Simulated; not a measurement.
# ZrF2 (triplet): PBE, r2SCAN, B97M-V, PBE0, B3LYP, wB97M-V over vertical spin and charge gaps, def2-SVP

How well do these functionals follow the top wave-function level for ZrF2 (triplet) over vertical spin and charge gaps?

Computed with an electronic-structure code, Gaussian basis. Level: def2-SVP, all electrons in the functionals.

The runs, in order: PBE, r2SCAN, B97M-V, PBE0, B3LYP, wB97M-V, at charge 0, triplet; charge 0, singlet; charge 0, quintet; charge 1, doublet; charge 1, quartet (not every functional at every point).

16 further runs of the same task are left out: 12 for a known fault of the program, 4 set aside as unsound or not needed.

## 1. What is computed

The geometry is a PBE0/def2-TZVP stationary point (not a proven minimum). No spin-orbit coupling is included. Elements past krypton take def2 core potentials.

3 atoms, charge 0, spin multiplicity 3.

Atoms are counted from 1 here; the program's logs count them from 0.

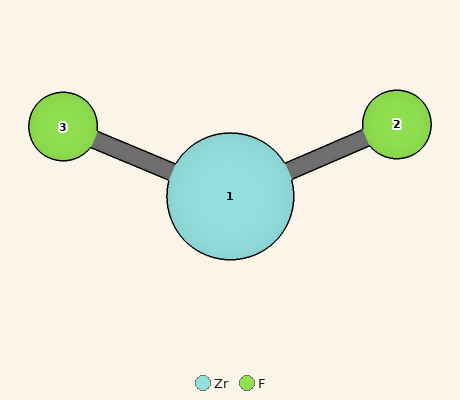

The geometry (zirconium light teal, fluorine green); atoms are numbered from 1 in the order of the file.

No dispersion term is added; B97M-V, wB97M-V hold VV10 nonlocal correlation. B3LYP takes the VWN-RPA correlation.

The geometry shown and the zero of energy belong to the point charge 0, triplet. The yardstick, UCCSD(T), and other wave-function levels (R restricted, U unrestricted, valence and pair active spaces) come from earlier runs.

## 2. PBE, charge 0, triplet

in.yaml reads:

```yaml
crystal:
  periodic: [false, false, false]
  atoms:
    - {symbol: Zr, position_ang: [0.000000, -0.219524, 0.000000]}
    - {symbol: F, position_ang: [0.000000, 0.527041, -1.757495]}
    - {symbol: F, position_ang: [0.000000, 0.527041, 1.757495]}
basis:
  gaussian: {orbitals: def2-SVP}
magnetization: {spin_polarized: true, initial_magnetization: 2}
hamiltonian: {xc: {name: PBE}}
output: {orbitals: {seedname: orbitals}}
```

Command:

```console
$ dft run in.yaml --threads 1 --pin off --events-out ev --progress --plain --max-ram 4096MiB --backend cpu
```

The program printed (excerpt; [...] marks lines left out):

```text
Functional definition: PBE
  name "PBE"
  cite "Perdew, Burke & Ernzerhof, Phys. Rev. Lett. 77, 3865 (1996) doi:10.1103/PhysRevLett.77.3865"
  parent pbe
[...]
574 factors; their error is unknown
[...]
mean field -6707.29602190 eV, -246.4885824364 hartree, gradient 5.1e-6 eV, S^2 2.002525; 7 other end points of the search recorded, 0 dependent functions left out
reference -6707.29607563 eV, -246.4885844109 hartree; 16, 14 occupied and 43, 45 virtual orbitals, 574 factors
Total energy: -6707.29607563 eV, -246.4885844109 hartree
```

Wall time 7.5 s (1 thread of AMD EPYC 7R13, shared host).

From the report: ⟨S²⟩ of the determinant 2.003 (pure triplet: 2.00).

## 3. PBE, charge 0, singlet

in.yaml, as its differences from that of step 2:

```diff
@@ -8,3 +8,3 @@
   gaussian: {orbitals: def2-SVP}
-magnetization: {spin_polarized: true, initial_magnetization: 2}
+magnetization: {spin_polarized: true, initial_magnetization: 0}
 hamiltonian: {xc: {name: PBE}}
```

Same command.

The program printed (excerpt; [...] marks lines left out):

```text
Functional definition: PBE
  name "PBE"
  cite "Perdew, Burke & Ernzerhof, Phys. Rev. Lett. 77, 3865 (1996) doi:10.1103/PhysRevLett.77.3865"
  parent pbe
[...]
574 factors; their error is unknown
[...]
mean field -6707.23470614 eV, -246.4863291238 hartree, gradient 6.2e-6 eV, S^2 0.875033; 17 other end points of the search recorded, 0 dependent functions left out
reference -6707.23475865 eV, -246.4863310534 hartree; 15, 15 occupied and 44, 44 virtual orbitals, 574 factors
Total energy: -6707.23475865 eV, -246.4863310534 hartree
```

Wall time 19 s (1 thread of AMD EPYC 7R13, shared host).

From the report: ⟨S²⟩ of the determinant 0.875 (pure singlet: 0.00). The determinant is far from a pure spin state, so its energy mixes those of several spin states (harmless only where they are near-degenerate, as at dissociation).

From charge 0, triplet: +0.061 eV.

## 4. PBE, charge 0, quintet

in.yaml, as its differences from that of step 3:

```diff
@@ -8,3 +8,3 @@
   gaussian: {orbitals: def2-SVP}
-magnetization: {spin_polarized: true, initial_magnetization: 0}
+magnetization: {spin_polarized: true, initial_magnetization: 4}
 hamiltonian: {xc: {name: PBE}}
```

Launched as before.

The program printed (excerpt; [...] marks lines left out):

```text
Functional definition: PBE
  name "PBE"
  cite "Perdew, Burke & Ernzerhof, Phys. Rev. Lett. 77, 3865 (1996) doi:10.1103/PhysRevLett.77.3865"
  parent pbe
[...]
574 factors; their error is unknown
[...]
mean field -6700.27881807 eV, -246.2307049520 hartree, gradient 3.5e-6 eV, S^2 6.002386; 13 other end points of the search recorded, 0 dependent functions left out
reference -6700.27887355 eV, -246.2307069908 hartree; 17, 13 occupied and 42, 46 virtual orbitals, 574 factors
Total energy: -6700.27887355 eV, -246.2307069908 hartree
```

Run time: 24 s. Hardware: 1 thread of AMD EPYC 7R13, shared host.

From the report: ⟨S²⟩ of the determinant 6.002 (pure quintet: 6.00).

From charge 0, triplet: +7.017 eV.

## 5. PBE, charge 1, doublet

in.yaml, as its differences from that of step 4:

```diff
@@ -8,3 +8,4 @@
   gaussian: {orbitals: def2-SVP}
-magnetization: {spin_polarized: true, initial_magnetization: 4}
+total_charge: 1
+magnetization: {spin_polarized: true, initial_magnetization: 1}
 hamiltonian: {xc: {name: PBE}}
```

Launched as before.

The program printed (excerpt; [...] marks lines left out):

```text
Functional definition: PBE
  name "PBE"
  cite "Perdew, Burke & Ernzerhof, Phys. Rev. Lett. 77, 3865 (1996) doi:10.1103/PhysRevLett.77.3865"
  parent pbe
[...]
574 factors; their error is unknown
[...]
mean field -6700.00576093 eV, -246.2206702873 hartree, gradient 4.3e-6 eV, S^2 0.751869; 9 other end points of the search recorded, 0 dependent functions left out
reference -6700.00583075 eV, -246.2206728529 hartree; 15, 14 occupied and 44, 45 virtual orbitals, 574 factors
Total energy: -6700.00583075 eV, -246.2206728529 hartree
```

Run time: 11 s. Hardware: 1 thread of AMD EPYC 7R13, shared host.

From the report: ⟨S²⟩ of the determinant 0.752 (pure doublet: 0.75).

From charge 0, triplet: +7.290 eV.

## 6. PBE, charge 1, quartet

in.yaml, as its differences from that of step 5:

```diff
@@ -9,3 +9,3 @@
 total_charge: 1
-magnetization: {spin_polarized: true, initial_magnetization: 1}
+magnetization: {spin_polarized: true, initial_magnetization: 3}
 hamiltonian: {xc: {name: PBE}}
```

Launched as before.

The program printed (excerpt; [...] marks lines left out):

```text
Functional definition: PBE
  name "PBE"
  cite "Perdew, Burke & Ernzerhof, Phys. Rev. Lett. 77, 3865 (1996) doi:10.1103/PhysRevLett.77.3865"
  parent pbe
[...]
574 factors; their error is unknown
[...]
mean field -6694.12144158 eV, -246.0044255397 hartree, gradient 1.8e-6 eV, S^2 3.752696; 18 other end points of the search recorded, 0 dependent functions left out
reference -6694.12151045 eV, -246.0044280706 hartree; 16, 13 occupied and 43, 46 virtual orbitals, 574 factors
Total energy: -6694.12151045 eV, -246.0044280706 hartree
```

It took 24 s on 1 thread of AMD EPYC 7R13, shared host.

From the report: ⟨S²⟩ of the determinant 3.753 (pure quartet: 3.75).

From charge 0, triplet: +13.175 eV.

## 7. r2SCAN, charge 0, triplet

in.yaml, as its differences from that of step 6:

```diff
@@ -8,5 +8,3 @@
   gaussian: {orbitals: def2-SVP}
-total_charge: 1
-magnetization: {spin_polarized: true, initial_magnetization: 3}
-hamiltonian: {xc: {name: PBE}}
-output: {orbitals: {seedname: orbitals}}
+magnetization: {spin_polarized: true, initial_magnetization: 2}
+hamiltonian: {xc: {name: r2SCAN}}
```

Same command.

The program printed (excerpt; [...] marks lines left out):

```text
Functional definition: r2SCAN
  name "r2SCAN"
  cite "Furness, Kaplan, Ning, Perdew & Sun, J. Phys. Chem. Lett. 11, 8208 (2020) doi:10.1021/acs.jpclett.0c02405"
  cite "Furness, Kaplan, Ning, Perdew & Sun, J. Phys. Chem. Lett. 11, 9248 (2020) doi:10.1021/acs.jpclett.0c03077"
  parent r2scan
[...]
574 factors; their error is unknown
[...]
mean field -6710.43742626 eV, -246.6040269171 hartree, gradient 3.8e-6 eV, S^2 2.003718; 6 other end points of the search recorded, 0 dependent functions left out
reference -6710.43747666 eV, -246.6040287695 hartree; 16, 14 occupied and 43, 45 virtual orbitals, 574 factors
Total energy: -6710.43747666 eV, -246.6040287695 hartree
```

It took 19 s on 1 thread of AMD EPYC 7R13, shared host.

From the report: ⟨S²⟩ of the determinant 2.004 (pure triplet: 2.00).

## 8. r2SCAN, charge 0, singlet

in.yaml, as its differences from that of step 7:

```diff
@@ -8,3 +8,3 @@
   gaussian: {orbitals: def2-SVP}
-magnetization: {spin_polarized: true, initial_magnetization: 2}
+magnetization: {spin_polarized: true, initial_magnetization: 0}
 hamiltonian: {xc: {name: r2SCAN}}
```

Launched as before.

The program printed (excerpt; [...] marks lines left out):

```text
Functional definition: r2SCAN
  name "r2SCAN"
  cite "Furness, Kaplan, Ning, Perdew & Sun, J. Phys. Chem. Lett. 11, 8208 (2020) doi:10.1021/acs.jpclett.0c02405"
  cite "Furness, Kaplan, Ning, Perdew & Sun, J. Phys. Chem. Lett. 11, 9248 (2020) doi:10.1021/acs.jpclett.0c03077"
  parent r2scan
[...]
574 factors; their error is unknown
[...]
mean field -6710.30942328 eV, -246.5993228944 hartree, gradient 4.9e-6 eV, S^2 0.939524; 15 other end points of the search recorded, 0 dependent functions left out
reference -6710.30947043 eV, -246.5993246271 hartree; 15, 15 occupied and 44, 44 virtual orbitals, 574 factors
Total energy: -6710.30947043 eV, -246.5993246271 hartree
```

Wall time 50 s (1 thread of AMD EPYC 7R13, shared host).

From the report: ⟨S²⟩ of the determinant 0.940 (pure singlet: 0.00). The determinant is far from a pure spin state, so its energy mixes those of several spin states (harmless only where they are near-degenerate, as at dissociation).

From charge 0, triplet: +0.128 eV.

## 9. r2SCAN, charge 0, quintet

in.yaml, as its differences from that of step 8:

```diff
@@ -8,3 +8,3 @@
   gaussian: {orbitals: def2-SVP}
-magnetization: {spin_polarized: true, initial_magnetization: 0}
+magnetization: {spin_polarized: true, initial_magnetization: 4}
 hamiltonian: {xc: {name: r2SCAN}}
```

Launched as before.

The program printed (excerpt; [...] marks lines left out):

```text
Functional definition: r2SCAN
  name "r2SCAN"
  cite "Furness, Kaplan, Ning, Perdew & Sun, J. Phys. Chem. Lett. 11, 8208 (2020) doi:10.1021/acs.jpclett.0c02405"
  cite "Furness, Kaplan, Ning, Perdew & Sun, J. Phys. Chem. Lett. 11, 9248 (2020) doi:10.1021/acs.jpclett.0c03077"
  parent r2scan
[...]
574 factors; their error is unknown
[...]
mean field -6703.26654408 eV, -246.3405018577 hartree, gradient 2.9e-6 eV, S^2 6.005112; 11 other end points of the search recorded, 0 dependent functions left out
reference -6703.26659164 eV, -246.3405036055 hartree; 17, 13 occupied and 42, 46 virtual orbitals, 574 factors
Total energy: -6703.26659164 eV, -246.3405036055 hartree
```

It took 59 s on 1 thread of AMD EPYC 7R13, shared host.

From the report: ⟨S²⟩ of the determinant 6.005 (pure quintet: 6.00).

From charge 0, triplet: +7.171 eV.

## 10. r2SCAN, charge 1, doublet

in.yaml, as its differences from that of step 9:

```diff
@@ -8,3 +8,5 @@
   gaussian: {orbitals: def2-SVP}
-magnetization: {spin_polarized: true, initial_magnetization: 4}
+total_charge: 1
+magnetization: {spin_polarized: true, initial_magnetization: 1}
 hamiltonian: {xc: {name: r2SCAN}}
+output: {forces: true}
```

Same command.

The program printed:

```text
Functional definition: r2SCAN
  name "r2SCAN"
  cite "Furness, Kaplan, Ning, Perdew & Sun, J. Phys. Chem. Lett. 11, 8208 (2020) doi:10.1021/acs.jpclett.0c02405"
  cite "Furness, Kaplan, Ning, Perdew & Sun, J. Phys. Chem. Lett. 11, 9248 (2020) doi:10.1021/acs.jpclett.0c03077"
  parent r2scan
  parameter k0 = 0.174
  parameter k1 = 0.065
  parameter a1 = 4.9479
  exchange = r2scan_x(k0 = k0, k1 = k1, a1 = a1)
  correlation = r2scan_c
574 factors; their error is unknown
mean field evaluation 1: about -6682.0553 eV, gradient 7.6e1 eV
mean field evaluation 2: about -6161.9316 eV, gradient 2.8e2 eV
mean field evaluation 4: about -6702.3923 eV, gradient 1.1e1 eV
mean field evaluation 8: about -6703.0670 eV, gradient 4.9e-2 eV
mean field evaluation 16: about -6703.0428 eV, gradient 1.9e-3 eV
mean field evaluation 32: about -6701.4043 eV, gradient 5.6e-2 eV
mean field evaluation 64: about -6701.5383 eV, gradient 1.1e0 eV
mean field -6703.04275163 eV, -246.3322776368 hartree, gradient 3.8e-6 eV, S^2 0.752880; 9 other end points of the search recorded, 0 dependent functions left out
the calculation of the forces begins
reference -6703.04280034 eV, -246.3322794269 hartree; 15, 14 occupied and 44, 45 virtual orbitals, 574 factors
Total energy: -6703.04280034 eV, -246.3322794269 hartree
Atom 0 at     0.000000    -0.219524     0.000000 Å, force     0.000000     0.712995     0.000000 eV/Å
Atom 1 at     0.000000     0.527041    -1.757495 Å, force     0.000000    -0.356498     1.381650 eV/Å
Atom 2 at     0.000000     0.527041     1.757495 Å, force    -0.000000    -0.356498    -1.381650 eV/Å
Dipole moment:     0.000000    -0.924408    -0.000000 e Å
```

Wall time 24 s (1 thread of AMD EPYC 7R13, shared host).

From the report: ⟨S²⟩ of the determinant 0.753 (pure doublet: 0.75).

From charge 0, triplet: +7.395 eV.

## 11. r2SCAN, charge 1, quartet

in.yaml, as its differences from that of step 10:

```diff
@@ -9,3 +9,3 @@
 total_charge: 1
-magnetization: {spin_polarized: true, initial_magnetization: 1}
+magnetization: {spin_polarized: true, initial_magnetization: 3}
 hamiltonian: {xc: {name: r2SCAN}}
```

Launched as before.

The program printed:

```text
Functional definition: r2SCAN
  name "r2SCAN"
  cite "Furness, Kaplan, Ning, Perdew & Sun, J. Phys. Chem. Lett. 11, 8208 (2020) doi:10.1021/acs.jpclett.0c02405"
  cite "Furness, Kaplan, Ning, Perdew & Sun, J. Phys. Chem. Lett. 11, 9248 (2020) doi:10.1021/acs.jpclett.0c03077"
  parent r2scan
  parameter k0 = 0.174
  parameter k1 = 0.065
  parameter a1 = 4.9479
  exchange = r2scan_x(k0 = k0, k1 = k1, a1 = a1)
  correlation = r2scan_c
574 factors; their error is unknown
mean field evaluation 1: about -6687.9793 eV, gradient 5.0e1 eV
mean field evaluation 2: about -6651.8181 eV, gradient 1.2e2 eV
mean field evaluation 4: about -6696.9706 eV, gradient 4.4e0 eV
mean field evaluation 8: about -6697.0695 eV, gradient 4.1e-2 eV
mean field evaluation 16: about -6697.0425 eV, gradient 1.1e-4 eV
mean field evaluation 32: about -6697.1265 eV, gradient 3.1e-2 eV
mean field evaluation 64: about -6696.8199 eV, gradient 5.6e0 eV
mean field evaluation 96: about -6696.8788 eV, gradient 5.1e-1 eV
mean field evaluation 128: about -6696.9233 eV, gradient 3.7e0 eV
mean field evaluation 160: about -6696.9757 eV, gradient 3.9e0 eV
mean field evaluation 192: about -6696.8260 eV, gradient 1.4e-1 eV
mean field -6697.12667933 eV, -246.1148659898 hartree, gradient 6.7e-6 eV, S^2 3.756169; 17 other end points of the search recorded, 0 dependent functions left out
the calculation of the forces begins
reference -6697.12671989 eV, -246.1148674805 hartree; 16, 13 occupied and 43, 46 virtual orbitals, 574 factors
Total energy: -6697.12671989 eV, -246.1148674805 hartree
Atom 0 at     0.000000    -0.219524     0.000000 Å, force    -0.000000    -1.189904     0.000000 eV/Å
Atom 1 at     0.000000     0.527041    -1.757495 Å, force     0.000000     0.594952    -1.891977 eV/Å
Atom 2 at     0.000000     0.527041     1.757495 Å, force     0.000000     0.594952     1.891977 eV/Å
Dipole moment:     0.000000    -0.351438     0.000000 e Å
```

Run time: 74 s. Hardware: 1 thread of AMD EPYC 7R13, shared host.

From the report: ⟨S²⟩ of the determinant 3.756 (pure quartet: 3.75).

From charge 0, triplet: +13.311 eV.

## 12. B97M-V, charge 0, triplet

in.yaml, as its differences from that of step 11:

```diff
@@ -8,5 +8,3 @@
   gaussian: {orbitals: def2-SVP}
-total_charge: 1
-magnetization: {spin_polarized: true, initial_magnetization: 3}
-hamiltonian: {xc: {name: r2SCAN}}
-output: {forces: true}
+magnetization: {spin_polarized: true, initial_magnetization: 2}
+hamiltonian: {xc: {name: B97M-V}}
```

Same command.

The program printed (excerpt; [...] marks lines left out):

```text
Functional definition: B97M-V
  name "B97M-V"
  cite "Mardirossian & Head-Gordon, J. Chem. Phys. 142, 074111 (2015) doi:10.1063/1.4907719"
  cite "Becke, J. Chem. Phys. 107, 8554 (1997) doi:10.1063/1.475007"
  cite "Vydrov & Van Voorhis, J. Chem. Phys. 133, 244103 (2010) doi:10.1063/1.3521275"
  # Of w^i u^j: cxij and so on, Table III.
[...]
  gx(w, u) = cx00 + cx01*u + cx02*u^2 + (cx10 + cx11*u)*w
[...]
  gos(w, u) = cos00 + cos01*u + cos03*u^3 + cos10*w + cos32*w^3*u^2
[...]
      + integral(e_c_pw_mod_opposite_spin*gos(b97_w_opposite, b97_u_opposite)) + vv10(b, c)
574 factors; their error is unknown
[...]
mean field -6710.09376461 eV, -246.5913975843 hartree, gradient 8.4e-6 eV, S^2 2.004513; 5 other end points of the search recorded, 0 dependent functions left out
reference -6710.09384170 eV, -246.5914004175 hartree; 16, 14 occupied and 43, 45 virtual orbitals, 574 factors
Total energy: -6710.09384170 eV, -246.5914004175 hartree
```

It took 34 s on 1 thread of AMD EPYC 7R13, shared host; peak memory 0.3 GiB.

From the report: ⟨S²⟩ of the determinant 2.005 (pure triplet: 2.00).

## 13. B97M-V, charge 0, quintet

in.yaml, as its differences from that of step 12:

```diff
@@ -8,3 +8,3 @@
   gaussian: {orbitals: def2-SVP}
-magnetization: {spin_polarized: true, initial_magnetization: 2}
+magnetization: {spin_polarized: true, initial_magnetization: 4}
 hamiltonian: {xc: {name: B97M-V}}
```

Launched as before.

The program printed (excerpt; [...] marks lines left out):

```text
Functional definition: B97M-V
  name "B97M-V"
  cite "Mardirossian & Head-Gordon, J. Chem. Phys. 142, 074111 (2015) doi:10.1063/1.4907719"
  cite "Becke, J. Chem. Phys. 107, 8554 (1997) doi:10.1063/1.475007"
  cite "Vydrov & Van Voorhis, J. Chem. Phys. 133, 244103 (2010) doi:10.1063/1.3521275"
  # Of w^i u^j: cxij and so on, Table III.
[...]
  gx(w, u) = cx00 + cx01*u + cx02*u^2 + (cx10 + cx11*u)*w
[...]
  gos(w, u) = cos00 + cos01*u + cos03*u^3 + cos10*w + cos32*w^3*u^2
[...]
      + integral(e_c_pw_mod_opposite_spin*gos(b97_w_opposite, b97_u_opposite)) + vv10(b, c)
574 factors; their error is unknown
[...]
mean field -6702.69591404 eV, -246.3195315906 hartree, gradient 1.3e-6 eV, S^2 6.004449; 10 other end points of the search recorded, 0 dependent functions left out
reference -6702.69599081 eV, -246.3195344118 hartree; 17, 13 occupied and 42, 46 virtual orbitals, 574 factors
Total energy: -6702.69599081 eV, -246.3195344118 hartree
```

Wall time 2 min (1 thread of AMD EPYC 7R13, shared host); peak memory 0.31 GiB.

From the report: ⟨S²⟩ of the determinant 6.004 (pure quintet: 6.00).

From charge 0, triplet: +7.398 eV.

## 14. PBE0, charge 0, triplet

in.yaml, as its differences from that of step 13:

```diff
@@ -8,3 +8,4 @@
   gaussian: {orbitals: def2-SVP}
-magnetization: {spin_polarized: true, initial_magnetization: 4}
-hamiltonian: {xc: {name: B97M-V}}
+magnetization: {spin_polarized: true, initial_magnetization: 2}
+hamiltonian: {xc: {name: PBE0}}
+output: {orbitals: {seedname: orbitals}}
```

Same command.

The program printed (excerpt; [...] marks lines left out):

```text
Functional definition: PBE0
  name "PBE0"
  cite "Adamo & Barone, J. Chem. Phys. 110, 6158 (1999) doi:10.1063/1.478522"
  cite "Perdew, Burke & Ernzerhof, Phys. Rev. Lett. 77, 3865 (1996) doi:10.1103/PhysRevLett.77.3865"
  parent pbe
[...]
582 factors; integrals over basis functions are off by at most 5.9e-4 eV
[...]
mean field -6706.49742479 eV, -246.4592345338 hartree, gradient 2.7e-6 eV, S^2 2.002530; 3 other end points of the search recorded, 0 dependent functions left out
reference -6706.49746743 eV, -246.4592361007 hartree; 16, 14 occupied and 43, 45 virtual orbitals, 582 factors
Total energy: -6706.49746743 eV, -246.4592361007 hartree
```

It took 4.7 s on 1 thread of AMD EPYC 7R13, shared host.

From the report: ⟨S²⟩ of the determinant 2.003 (pure triplet: 2.00).

## 15. PBE0, charge 0, singlet

in.yaml, as its differences from that of step 14:

```diff
@@ -8,3 +8,3 @@
   gaussian: {orbitals: def2-SVP}
-magnetization: {spin_polarized: true, initial_magnetization: 2}
+magnetization: {spin_polarized: true, initial_magnetization: 0}
 hamiltonian: {xc: {name: PBE0}}
```

Launched as before.

The program printed (excerpt; [...] marks lines left out):

```text
Functional definition: PBE0
  name "PBE0"
  cite "Adamo & Barone, J. Chem. Phys. 110, 6158 (1999) doi:10.1063/1.478522"
  cite "Perdew, Burke & Ernzerhof, Phys. Rev. Lett. 77, 3865 (1996) doi:10.1103/PhysRevLett.77.3865"
  parent pbe
[...]
582 factors; integrals over basis functions are off by at most 5.9e-4 eV
[...]
mean field -6706.34022696 eV, -246.4534576203 hartree, gradient 8.4e-6 eV, S^2 0.925220; 8 other end points of the search recorded, 0 dependent functions left out
reference -6706.34026855 eV, -246.4534591485 hartree; 15, 15 occupied and 44, 44 virtual orbitals, 582 factors
Total energy: -6706.34026855 eV, -246.4534591485 hartree
```

It took 10 s on 1 thread of AMD EPYC 7R13, shared host.

From the report: ⟨S²⟩ of the determinant 0.925 (pure singlet: 0.00). The determinant is far from a pure spin state, so its energy mixes those of several spin states (harmless only where they are near-degenerate, as at dissociation).

From charge 0, triplet: +0.157 eV.

(Continued in part 2 of 3.)
